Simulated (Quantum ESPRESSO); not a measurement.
# LaCo₅ seen along its three axes

LaCo₅, hexagonal, space group P6/mmm (No. 191), with a = 5.087 Å and c = 3.974 Å. Cell and atoms were relaxed with revPBE in Quantum ESPRESSO.

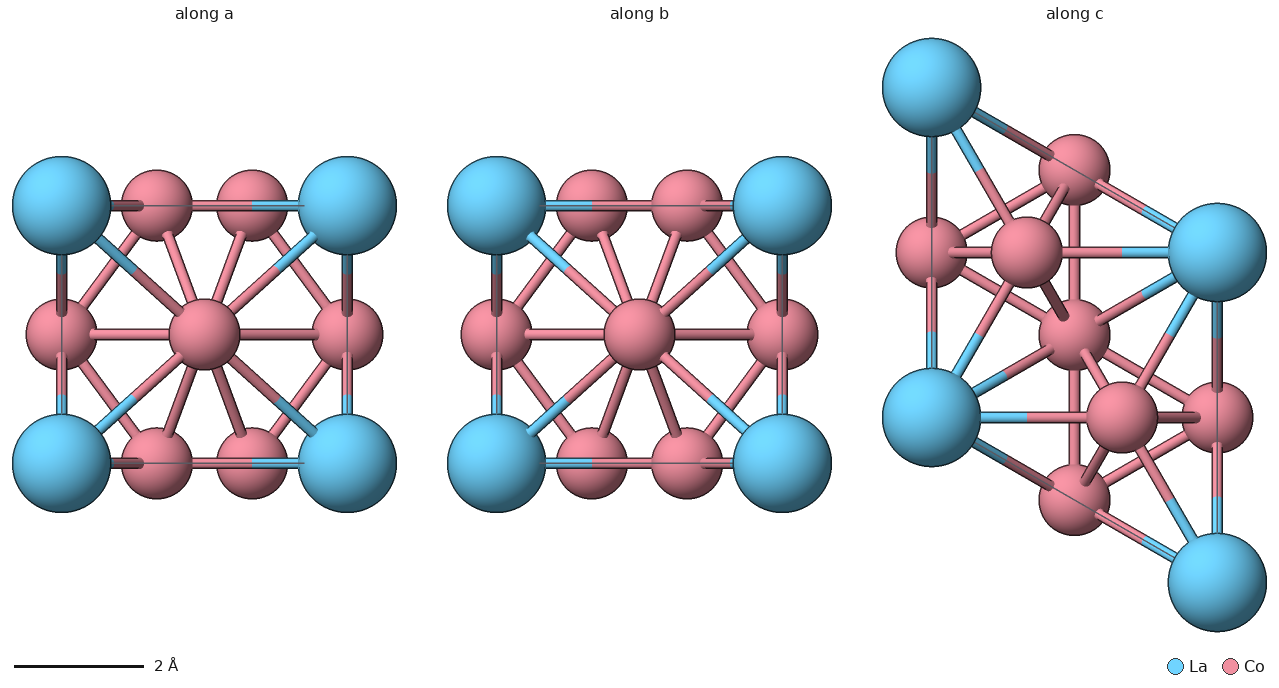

Down c the outline of the cell is a rhombus with angles of 60° and 120°, 5.09 Å on a side. The other two views show the cell's height c = 3.97 Å.

Atoms that lie behind one another merge in such a view: the 17 balls drawn show at 11 places down a, 11 places down b and 11 places down c.

Measured cost: 7.1 min on 8 MPI ranks of Arm Neoverse V2, shared host (Quantum ESPRESSO's pw.x, cell relaxation, revPBE, spin-polarised, LaCo5, 6 atoms, k-mesh 6×6×6, cutoff 612.3 eV).

[This study's Quantum ESPRESSO runs used version 7.5.]
